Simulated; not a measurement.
# Gd₃SnC: which moments are parallel?

Gd₃SnC, cubic, space group Pm3̄m (No. 221). Collinear spins, LDA+U. Red arrows stand for moments up, blue ones for moments down; the arrows' direction in space is only a way to draw them. Other atoms are drawn small. Thin lines mark a cell that repeats in the calculation.

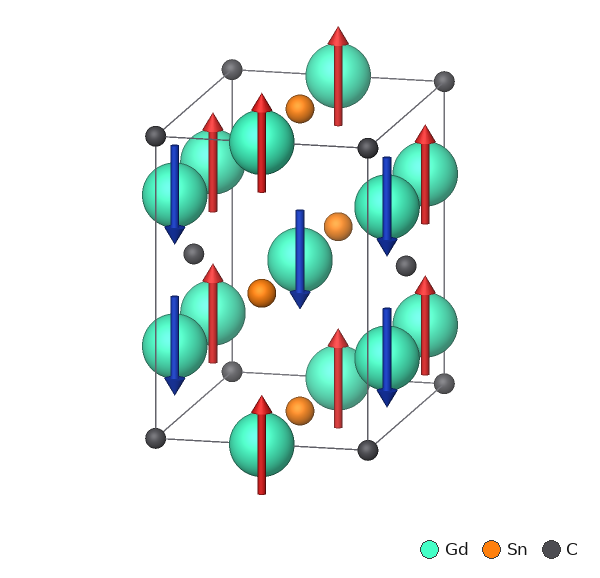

The Gd atoms carry 6.97 μB each, as the program attributes them to the atoms. Counted once each, as many moments point up as down, so the order is antiferromagnetic; the picture shows some atoms more than once. Seen from any one Gd atom, of the 8 Gd at 3.50 Å, 4 are parallel and 4 antiparallel; of the 6 Gd at 4.95 Å, 2 are parallel and 4 antiparallel; of the 16 Gd at 6.06 Å, 8 are parallel and 8 antiparallel. Whether this order is the lowest in energy takes runs of other orders to tell.

Cost of the run (SCF, LDA+U, spin-polarised, Gd3SnC, 10 atoms, k-mesh 8×4×8, cutoff 420 eV): 1.9 min of wall time on 4 threads of Arm Neoverse V2, shared host.
